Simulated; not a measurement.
**The vacancy V_Cs in CsBr (Pm-3m) at charge 0**

How does the lattice of CsBr (Pm-3m) respond to V_Cs at charge 0, and which states lie at the filling edge? The model is a cell of 54 host atoms with 1 Cs taken out.

Calculated with an electronic-structure code; plane-wave PAW DFT, PBEsol; relaxation and single points of a defect supercell.

### 1. The structure

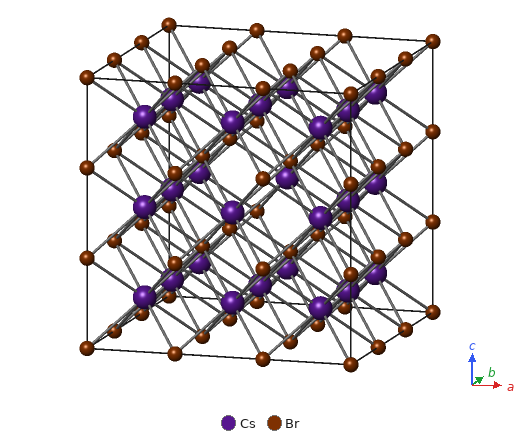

Start, viewed slightly off an axis; caesium purple, bromine brown. Some periodic images of atoms are drawn too.

The cell holds 53 atoms: 26 Cs and 27 Br. Its edges and angles: a = 12.728 Å, b = 12.728 Å, c = 12.728 Å, α = 90.0°, β = 90.0°, γ = 90.0°. It derives from CsBr (space group Pm-3m). Nearest the centre at fractional (0.667, 0.667, 0.667): Br28 at 3.67 Å, Br30 at 3.67 Å, Br46 at 3.67 Å, Br34 at 3.67 Å, Br36 at 3.67 Å, Br48 at 3.67 Å, Br52 at 3.67 Å, Br53 at 3.67 Å.

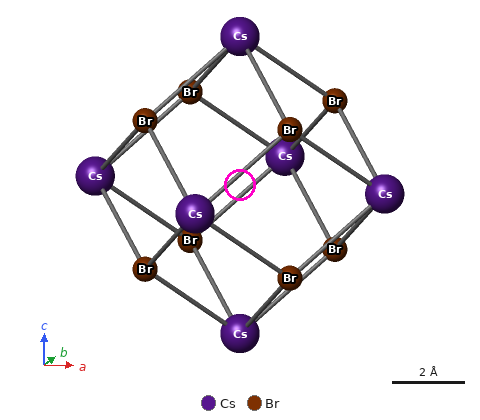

The atoms within 5 Å of the centre. A ring marks the centre wherever it is empty.

Screening for the image-charge correction: ε∞ = 2.98, ε0 = 12.13, from a response run on this crystal (DFPT, PBEsol) at that run's own cell.

The cell's shortest repeat is 12.7 Å.

The total moment is held at 1 μB.

### 2. Relaxation, PBEsol

Each atom starts 0.05 Å or so off its site in a random direction: a symmetric start keeps its symmetry, and would miss off-centre moves and Jahn–Teller distortions. Forces are taken at one point at (¼, ¼, ¼). The electron count is odd, so at least one spin is unpaired; this run locks the moment at 1 μB.

Input file q0_M1.relax/input.yaml:

```yaml
crystal:
  lattice:
    - [12.72793179, 0.0, 0.0]
    - [0.0, 12.72793179, 0.0]
    - [0.0, 0.0, 12.72793179]
  atoms:
    - { symbol: Cs, position: [0.0, 0.0, 0.0] }
    - { symbol: Br, position: [0.16666667, 0.16666667, 0.16666667] }
    - { symbol: Cs, position: [0.0, 0.0, 0.33333333] }
    - { symbol: Br, position: [0.16666667, 0.16666667, 0.5] }
    - { symbol: Cs, position: [0.0, 0.0, 0.66666667] }
    - { symbol: Br, position: [0.16666667, 0.16666667, 0.83333333] }
    - { symbol: Cs, position: [0.0, 0.33333333, 0.0] }
    - { symbol: Br, position: [0.16666667, 0.5, 0.16666667] }
    - { symbol: Cs, position: [0.0, 0.33333333, 0.33333333] }
    - { symbol: Br, position: [0.16666667, 0.5, 0.5] }
    - { symbol: Cs, position: [0.0, 0.33333333, 0.66666667] }
    - { symbol: Br, position: [0.16666667, 0.5, 0.83333333] }
    - { symbol: Cs, position: [0.0, 0.66666667, 0.0] }
    - { symbol: Br, position: [0.16666667, 0.83333333, 0.16666667] }
    - { symbol: Cs, position: [0.0, 0.66666667, 0.33333333] }
    - { symbol: Br, position: [0.16666667, 0.83333333, 0.5] }
    - { symbol: Cs, position: [0.0, 0.66666667, 0.66666667] }
    - { symbol: Br, position: [0.16666667, 0.83333333, 0.83333333] }
    - { symbol: Cs, position: [0.33333333, 0.0, 0.0] }
    - { symbol: Br, position: [0.5, 0.16666667, 0.16666667] }
    - { symbol: Cs, position: [0.33333333, 0.0, 0.33333333] }
    - { symbol: Br, position: [0.5, 0.16666667, 0.5] }
    - { symbol: Cs, position: [0.33333333, 0.0, 0.66666667] }
    - { symbol: Br, position: [0.5, 0.16666667, 0.83333333] }
    - { symbol: Cs, position: [0.33333333, 0.33333333, 0.0] }
    - { symbol: Br, position: [0.5, 0.5, 0.16666667] }
    - { symbol: Cs, position: [0.33333333, 0.33333333, 0.33333333] }
    - { symbol: Br, position: [0.5, 0.5, 0.5] }
    - { symbol: Cs, position: [0.33333333, 0.33333333, 0.66666667] }
    - { symbol: Br, position: [0.5, 0.5, 0.83333333] }
    - { symbol: Cs, position: [0.33333333, 0.66666667, 0.0] }
    - { symbol: Br, position: [0.5, 0.83333333, 0.16666667] }
    - { symbol: Cs, position: [0.33333333, 0.66666667, 0.33333333] }
    - { symbol: Br, position: [0.5, 0.83333333, 0.5] }
    - { symbol: Cs, position: [0.33333333, 0.66666667, 0.66666667] }
    - { symbol: Br, position: [0.5, 0.83333333, 0.83333333] }
    - { symbol: Cs, position: [0.66666667, 0.0, 0.0] }
    - { symbol: Br, position: [0.83333333, 0.16666667, 0.16666667] }
    - { symbol: Cs, position: [0.66666667, 0.0, 0.33333333] }
    - { symbol: Br, position: [0.83333333, 0.16666667, 0.5] }
    - { symbol: Cs, position: [0.66666667, 0.0, 0.66666667] }
    - { symbol: Br, position: [0.83333333, 0.16666667, 0.83333333] }
    - { symbol: Cs, position: [0.66666667, 0.33333333, 0.0] }
    - { symbol: Br, position: [0.83333333, 0.5, 0.16666667] }
    - { symbol: Cs, position: [0.66666667, 0.33333333, 0.33333333] }
    - { symbol: Br, position: [0.83333333, 0.5, 0.5] }
    - { symbol: Cs, position: [0.66666667, 0.33333333, 0.66666667] }
    - { symbol: Br, position: [0.83333333, 0.5, 0.83333333] }
    - { symbol: Cs, position: [0.66666667, 0.66666667, 0.0] }
    - { symbol: Br, position: [0.83333333, 0.83333333, 0.16666667] }
    - { symbol: Cs, position: [0.66666667, 0.66666667, 0.33333333] }
    - { symbol: Br, position: [0.83333333, 0.83333333, 0.5] }
    - { symbol: Br, position: [0.83333333, 0.83333333, 0.83333333] }
  host:
    repeats: [3, 3, 3]
    atoms:
      - { symbol: Cs, position: [0.0, 0.0, 0.0] }
      - { symbol: Br, position: [0.5, 0.5, 0.5] }
basis:
  ecutwfc: 420
  xc_grid: 2
hamiltonian:
  xc: pbesol
  pseudopotentials: { kind: paw, paw: { folder: soft_1 }, xc_functional: pbe }
kpoints:
  mp_grid: { grid: [1, 1, 1], shift: [0.25, 0.25, 0.25] }
magnetization:
  spin_polarized: true
  initial_magnetization: 1
  spin_locking: { lock_magnetization: hard }
scf:
  occupations: { method: fixed }
  max_iter: 100
output:
  forces: true
  charged_corrections:
    epsilon: 2.98
    static_epsilon: 12.13
    defect_position: [0.666667, 0.666667, 0.666667]
relax:
  f_tol: 0.02
  max_steps: 80
  random_displacement: { amplitude: 0.05, seed: 3958 }
checkpoint:
  write: "../q0_M1.relax.run"
  compress: false
  write_wavefunctions: true
  write_every: 100000
```

On the command line:

```console
$ dft run input.yaml --threads 4 --pin off --max-ram 15073MiB --backend cpu --events-out ev --progress --plain --runs-dir out
```

Numbers of over 12 decimals in the logs are rounded to 6 here.

Output:

```text
[... repeated set-up lines and file paths are left out, and long positions are rounded to six places ...]
Engine: dft, aarch64-unknown-linux-gnu
Pseudopotentials: kind: paw
Pseudopotential: Cs, paw, valence charge 9, recommended cutoff 420 eV (normal), soft_1/Cs.paw
Pseudopotential: Br, paw, valence charge 7, recommended cutoff 420 eV (normal), soft_1/Br.paw
Functional definition: PBEsol
  exchange = pbesol_x
  correlation = pbesol_c
Crystal: 53 atoms, lattice volume = 2061.928 Å³
Basis set: ecut = 420 eV, 40339 PW (Γ), exchange–correlation on 180×180×180 points (8 copies of the dense FFT grid, shifted against one another)
Bands: 265, of which v1, the nominal top of the filled ones, is band 212 counted from 1 (211 counted from 0)
Symmetry: 1 space group operations
k-points: 1
Non-local potential: Cs, projectors of the file, l = 0: 3, l = 1: 2, l = 2: 2, l = 3: 2
Non-local potential: Br, projectors of the file, l = 0: 2, l = 1: 2, l = 2: 2
PAW form: soft (Blöchl's): semilocal exchange-correlation on the pseudo side does not see the compensation charge
PAW frozen core: Cs, regenerated for the run's functional, and the local potential with it (the file was generated under x = pbe(κ = 0.804, μ = 0.219515), c = pbe(β = 0.066725))
PAW frozen core: Br, regenerated for the run's functional, and the local potential with it (the file was generated under x = pbe(κ = 0.804, μ = 0.219515), c = pbe(β = 0.066725))
PAW one-centre angular grid: Cs, 194 points (default); XC on 64 Gauss nodes
PAW one-centre angular grid: Br, 110 points (default); XC on 64 Gauss nodes
Initial density: superposition of atomic densities (chi_scale 0.1, normalization cell, long waves kept (reshape's long-wave potential 0.20 eV rms))
Starting moments: Σ|m| = 1 μB on 53 of 53 sites
Initial wavefunctions: pseudopotential atomic-orbital guess
Functional: x = pbesol(κ = 0.804, μ = 0.123457), c = pbesol(β = 0.046)
SCF iter   1: F=—  HF=-219225.366174 eV  |F-HF|=—  |Δ(HF+E_count)|=         —  Δρ=1.52e-2 (↑1.43e-2 ↓1.52e-2)  dr2=4.03e1  dr2_m=5.28e-2  M=1.000 μB ∫|m|=1.034 μB  β_m=0.30  ethr=3.10e-3  ⟨swp⟩=10.0  Hψ=1566  notcnv=0  defer=102
preconditioner: auto → Resta (q_TF=auto, 2.095 Å⁻¹)  ε∞=3.1  [insulator: Δε(μ)=0.088 eV  Ē_g=10.879 eV  n_scr=340 (ndim 8)  ℏωp=15.8 eV  f_vac=0.009  ε∞_Penn≈3.1]
spin=Collinear: Resta preconditioning applied to the charge; magnetization (m = ρ↑ − ρ↓) channel mixes plain (no charge-response kernel on spin).
SCF iter   2: F=—  HF=-219215.963672 eV  |F-HF|=—  |Δ(HF+E_count)|=    9.40e0  Δρ=9.31e-3 (↑8.31e-3 ↓9.31e-3)  dr2=1.49e1  dr2_m=5.15e-2  M=1.000 μB ∫|m|=1.033 μB  β_m=0.49  ethr=3.10e-3  ⟨swp⟩=6.5  Hψ=1042  notcnv=0  defer=101
[...]
Starting moments: Σ|m| = 1 μB on 53 of 53 sites; this step starts from the density that it was given
[...]
SCF 2 converged in 21 iterations: F = -219210.774463 eV  dr2 = 2.39e-7
relax step   2: F+E_penalty+E_count = -219210.77446302 eV  Δ(F+E_penalty+E_count) = -1.613e-1 eV  max|allowed force component| = 1.348e-1 eV/Å  Δτ_max = 0.0784 Å  (21 SCF iters, dr2 threshold 3.53e-6 eV, accepted)
[...]
Step failed. What follows is not a result of the run: it is the report of the last solve that finished, which converged after 21 SCF iterations.
Magnetization: 1.0000 μB (212.0000 up, 211.0000 down)
Absolute magnetization: 1.0448 μB (∫|ρ↑−ρ↓|, with the PAW one-centre terms)
Spin contamination: 0.0003 ħ² per cell (⟨S²⟩ above its minimum at these occupations)
Per-site moments (μB) at R_I (Å): [(0.00111658, 1.500864), (0.012667, 1.497636), (0.000999359, 1.497636), [... 50 left out ...]
Free energy (F): -219210.774463 eV
Harris-Foulkes:  -219210.774463 eV  (|F-HF|=4.91e-8)
Internal energy: -219210.774463 eV  (E = F + TS)
E sigma→0 (E₀):  -219210.774463 eV
Fermi energy:    2.954187 (↑ 2.925832, ↓ 2.954187) eV
--- Per-component energies (eV) ---
  E_band       = -1513.078717
  E_kinetic    = 7329.370292
  E_local      = -10615.760838  (includes V_loc(G=0)·N_el)
  E_nonlocal   = 2019.121296
  E_hartree    = 3334.067322
  E_xc         = -9919.269406
  E_vxc        = -6554.170938  (∫ρ·V_xc dr)
  E_paw        = -190668.999430  (= ΣΔE_a)
  E_vpaw       = -359.769532  (= ΣTr[D̂ρ^β])
  E_aug_tail   = -0.000125  (compensation charges beyond the density's cutoff)
  E_ewald      = -20695.543154
  E_core_change = 6.239578  (= ΣΔE_core)
  E_smearing   = -0.000000  (= −TS)
  E_closure    = 0.000000  (closes the sum)
  Σ components = -219210.774463   (vs F -219210.774463, Δ=0.00e0)
--- Forces (eV/Å), atoms counted from 1 ---
  atom   1  Cs     0.01258691    -0.01104217    -0.03609156
  atom   2  Br     0.01997357     0.02500429    -0.02517868
  [... 25 atoms left out ...]
  atom  28  Br    -0.06473560    -0.05038899    -0.02818441
  [... 1 atom left out ...]
  atom  30  Br    -0.03050263     0.00937012     0.02591601
  [... 3 atoms left out ...]
  atom  34  Br    -0.00308105     0.02013184    -0.02485874
  atom  35  Cs     0.11416988     0.04310174     0.01003317
  atom  36  Br    -0.06838116     0.01090269     0.00298294
  [... 9 atoms left out ...]
  atom  46  Br     0.02648963    -0.05887992    -0.03819759
  atom  47  Cs     0.01305654     0.11627992    -0.04353525
  atom  48  Br    -0.00800504    -0.05594177     0.04605308
  [... 3 atoms left out ...]
  atom  52  Br     0.03743213     0.00829564    -0.04936422
  atom  53  Br     0.01216991     0.02466346     0.06304332
  max |Σ_I F_I| component: 9.50e-5 eV/Å
--- Band table (eV) ---
  k-point 0 ↑: bands = ["-16.6729", "-16.6479", "-16.6454", "-16.6408", [... 257 left out ...] "9.9953", "10.0081", "10.0225", "10.0256"]
  k-point 0 ↓: bands = ["-16.6724", "-16.6475", "-16.6451", "-16.6405", [... 257 left out ...] "10.0011", "10.0181", "10.0269", "10.0321"]
End of that report.
Error: did not converge after 100 iterations: dr2 = 9.35e-2 (threshold 1.14e-6), under the density mixer `msr1`, which `scf.mixing.algorithm: auto` chose by the deck's other keys (type `scf.mixing.algorithm: msr1` to keep it); [...]
```

The job ended after 7.5 min (4 threads of Arm Neoverse V1, shared host; peak memory 4.7 GiB).

No converged result was reached; the numbers in the log don't describe the system.

The program's message: “Error: did not converge after 100 iterations: dr2 = 9.35e-2 (threshold 1.14e-6), under the density mixer `msr1`, which `scf.mixing.algorithm: auto` chose by the deck's other keys (type `scf.mixing.alg …”

### 3. Relaxing the atoms

Each atom starts 0.05 Å or so off its site in a random direction: a symmetric start keeps its symmetry, and would miss off-centre moves and Jahn–Teller distortions. Forces are taken at one point at (¼, ¼, ¼). The electron count is odd, so at least one spin is unpaired; this run locks the moment at 1 μB.

The mend: a small smearing, so that levels that cross can share an electron.

q0_M1.relax_smeared/input.yaml, as its differences from q0_M1.relax/input.yaml of step 2:

```diff
@@ -77,3 +77,3 @@
 scf:
-  occupations: { method: fixed }
+  occupations: { method: fermi_dirac, width: 0.01 }
   max_iter: 100
@@ -90,3 +90,3 @@
 checkpoint:
-  write: "../q0_M1.relax.run"
+  write: "../q0_M1.relax_smeared.run"
   compress: false
```

Output:

```text
[...]
Crystal: 53 atoms, lattice volume = 2061.928 Å³
Basis set: ecut = 420 eV, 40339 PW (Γ), exchange–correlation on 180×180×180 points (8 copies of the dense FFT grid, shifted against one another)
Bands: 265, of which v1, the nominal top of the filled ones, is band 212 counted from 1 (211 counted from 0)
Symmetry: 1 space group operations
k-points: 1
[...]
Starting moments: Σ|m| = 1 μB on 53 of 53 sites
[...]
SCF iter   1: F=—  HF=-219225.399921 eV  |F-HF|=—  |Δ(HF+E_count)|=         —  Δρ=1.52e-2 (↑1.43e-2 ↓1.52e-2)  dr2=4.06e1  dr2_m=5.02e-2  M=1.000 μB ∫|m|=1.033 μB  β_m=0.30  ethr=3.10e-3  ⟨swp⟩=11.0  Hψ=2946  notcnv=0
[...]
SCF iter  22: F=-219210.618224 eV  HF=-219210.618224 eV  |F-HF|=2.58e-7  |Δ(HF+E_count)|=   8.92e-7  Δρ=2.58e-6 (↑1.68e-6 ↓2.58e-6)  dr2=4.28e-7  dr2_m=3.40e-8  M=1.000 μB ∫|m|=1.038 μB  ethr=1.13e-9  ⟨swp⟩=3.0  Hψ=888  notcnv=0
SCF 1 converged in 22 iterations: F = -219210.618224 eV  dr2 = 4.28e-7
[...]
relax step   1: F+E_penalty+E_count = -219210.61822385 eV  Δ(F+E_penalty+E_count) = +0.000e0 eV  max|allowed force component| = 2.423e-1 eV/Å  Δτ_max = 0.0000 Å  (22 SCF iters, dr2 threshold 1.00e-5 eV, accepted)
[... the SCF cycles and remarks between the steps are left out from here to the last step ...]
relax step   2: F+E_penalty+E_count = -219210.78886567 eV  Δ(F+E_penalty+E_count) = -1.706e-1 eV  max|allowed force component| = 1.459e-1 eV/Å  Δτ_max = 0.0797 Å  (15 SCF iters, dr2 threshold 3.67e-6 eV, accepted)
relax step   3: F+E_penalty+E_count = -219210.88818373 eV  Δ(F+E_penalty+E_count) = -9.932e-2 eV  max|allowed force component| = 1.243e-2 eV/Å  Δτ_max = 0.1390 Å  (13 SCF iters, dr2 threshold 1.33e-6 eV, accepted)
[...]
SCF iter   5: F=-219210.888185 eV  HF=-219210.888185 eV  |F-HF|=1.22e-8  |Δ(HF+E_count)|=   1.34e-8  Δρ=4.12e-7 (↑1.52e-7 ↓4.12e-7)  dr2=2.14e-8  dr2_m=6.23e-10  M=1.000 μB ∫|m|=1.021 μB  ethr=2.36e-11  ⟨swp⟩=2.0  Hψ=1349  notcnv=0
SCF 4 converged in 5 iterations: F = -219210.888185 eV  dr2 = 2.14e-8
relax step   4: F+E_penalty+E_count = -219210.88818466 eV  Δ(F+E_penalty+E_count) = -9.283e-7 eV  max|allowed force component| = 1.235e-2 eV/Å  Δτ_max = 0.0000 Å  (5 SCF iters, accepted)
NSCF: frozen V_eff on 1 k-points
the band table was solved once a step of the walk had ended and its energy, with any forces and stress, was formed, with the checks that follow a solve (2594 applications of the Hamiltonian). They found nothing against the state; [...]
SCF converged after 5 iterations
Magnetization: 1.0000 μB (212.0000 up, 211.0000 down)
Absolute magnetization: 1.0144 μB (∫|ρ↑−ρ↓|, with the PAW one-centre terms)
[...]
Per-site moments (μB) at R_I (Å): [(0.000720035, 1.472300), (0.015968, 1.506198), (0.000990177, 1.471590), [... 50 left out ...]
Free energy (F): -219210.888185 eV
[...]
Internal energy: -219210.867593 eV  (E = F + TS)
E sigma→0 (E₀):  -219210.877889 eV
Entropy (-TS):   -0.020591 eV (-0.389 meV/atom)
Fermi energy:    2.962253 (↑ 5.472405, ↓ 2.962253) eV
[...]
--- Forces (eV/Å), atoms counted from 1 ---
  atom   1  Cs    -0.00245178    -0.00319551    -0.00390385
  atom   2  Br     0.00222434     0.00035517    -0.00211447
  [... 25 atoms left out ...]
  atom  28  Br    -0.00919545    -0.00523471    -0.00327912
  [... 1 atom left out ...]
  atom  30  Br    -0.01092413    -0.00780022     0.00178581
  [... 3 atoms left out ...]
  atom  34  Br    -0.01005995     0.00309499    -0.00925616
  atom  35  Cs     0.00202749     0.00227294    -0.00211660
  atom  36  Br    -0.00377807     0.00694693     0.00646864
  [... 9 atoms left out ...]
  atom  46  Br     0.00258078    -0.01056241    -0.00937060
  atom  47  Cs     0.00024681     0.00576399    -0.00561168
  atom  48  Br     0.00555544    -0.00438849     0.00870029
  [... 3 atoms left out ...]
  atom  52  Br     0.00953067     0.00615683    -0.00457548
  atom  53  Br     0.00450791     0.00554261     0.00845409
  max |Σ_I F_I| component: 2.54e-5 eV/Å
--- Band table (eV) ---
[...]
--- Relaxed structure (4 steps of the walk, 4 accepted, 0 SCFs on fresh bases) ---
  F+E_penalty+E_count = -219210.88818466 eV   max|allowed force component| = 1.235e-2 eV/Å
  atoms:
    - { symbol: Cs, position: [0.000430, 0.001306, 0.000984] }
    - { symbol: Br, position: [0.166171, 0.167195, 0.166848] }
    [... 25 atoms left out ...]
    - { symbol: Br, position: [0.494384, 0.494755, 0.494329] }
    [... 1 atom left out ...]
    - { symbol: Br, position: [0.494113, 0.494531, 0.839554] }
    [... 3 atoms left out ...]
    - { symbol: Br, position: [0.493951, 0.839709, 0.494274] }
    - { symbol: Cs, position: [0.348025, 0.666860, 0.666832] }
    - { symbol: Br, position: [0.493747, 0.839658, 0.839395] }
    [... 9 atoms left out ...]
    - { symbol: Br, position: [0.838943, 0.494921, 0.494333] }
    - { symbol: Cs, position: [0.666405, 0.348139, 0.667013] }
    - { symbol: Br, position: [0.838977, 0.494671, 0.839282] }
    [... 3 atoms left out ...]
    - { symbol: Br, position: [0.838597, 0.839803, 0.494246] }
    - { symbol: Br, position: [0.838681, 0.839403, 0.838929] }
```

Wall time 5.3 min (4 threads); peak memory 5.3 GiB.

The steps of the relaxation:

| step | energy less that of the first step (eV) | largest force component (eV/Å) |
| --- | --- | --- |
| 1 | 0.0000 | 0.2423 |
| 2 | -0.1706 | 0.1459 |
| 3 | -0.2700 | 0.0124 |
| 4 | -0.2700 | 0.0123 |

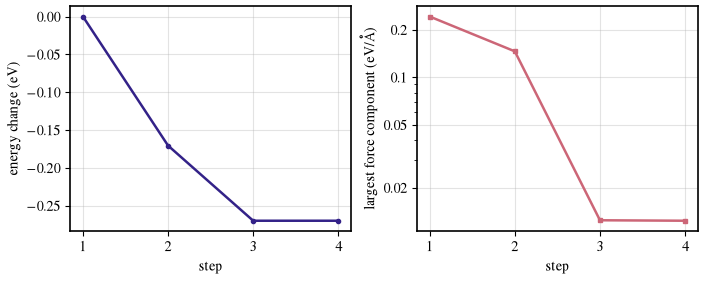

Energy and largest force along the relaxation.

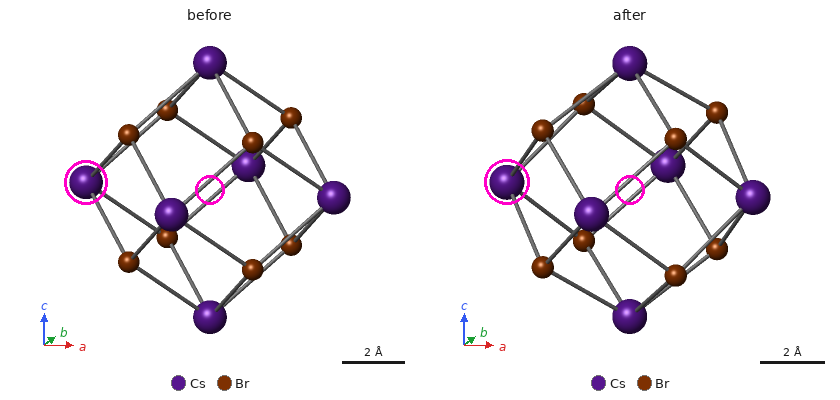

Before and after: the atoms that start within 5 Å of the centre. Cs35, which moves most, is ringed if it is among them. A ring with no atom in it marks the empty centre.

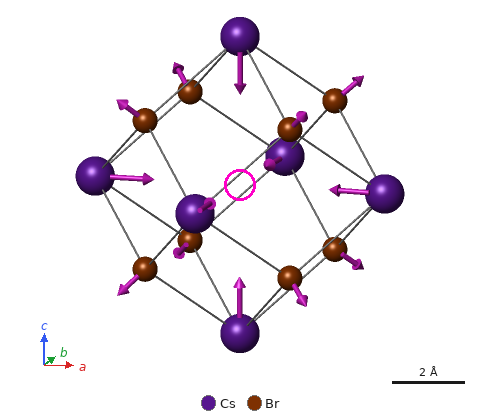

Displacements in the relaxation from the typed sites near the centre, exaggerated, the mean shift taken out; the longest in the cell stands for 0.19 Å. A ring marks the centre wherever it is empty.

The atoms that moved most (Å, from the sites as typed, ahead of the random displacement, the mean shift of all atoms taken out):

| atom | dx | dy | dz | length |
| --- | --- | --- | --- | --- |
| Cs35 | 0.191 | -0.004 | 0.001 | 0.192 |
| Cs47 | 0.001 | 0.182 | 0.003 | 0.182 |
| Cs49 | 0.001 | -0.001 | -0.179 | 0.179 |
| Cs41 | -0.004 | -0.179 | 0.002 | 0.179 |
| Cs17 | -0.176 | 0.001 | 0.002 | 0.176 |
| Cs51 | -0.002 | 0.002 | 0.173 | 0.173 |
| Br36 | -0.075 | 0.074 | 0.076 | 0.130 |
| Br48 | 0.076 | -0.074 | 0.075 | 0.130 |

The largest force component ends at 0.0123 eV/Å, within the tolerance of 0.02 eV/Å. The energy fell by 0.27 eV, counted from the randomly displaced start.

Neighbours of the ideal centre at the end:

```csv
atom,distance (Å)
Br46,3.794
Br28,3.796
Br48,3.799
Br53,3.799
Br52,3.803
Br30,3.803
Br34,3.808
Br36,3.811
```

[end of part 1 of 2]

[Logs are printed without paths, hosts, clocks, repeated set-up lines and the standing remarks that a program may print on its own settings, such as how far it seeks lower states.]

[Hosts, paths, dates, database ids (printed as entryN), source tags and the programs' standing remarks are cut or masked in the printed files.]

[A defect's name tells the site on which it was built; relaxed atoms can leave that site.]

[For some hosts the program warned that the k-mesh of the response run may be too coarse for force constants and the static dielectric constant; such warnings are not shown here.]
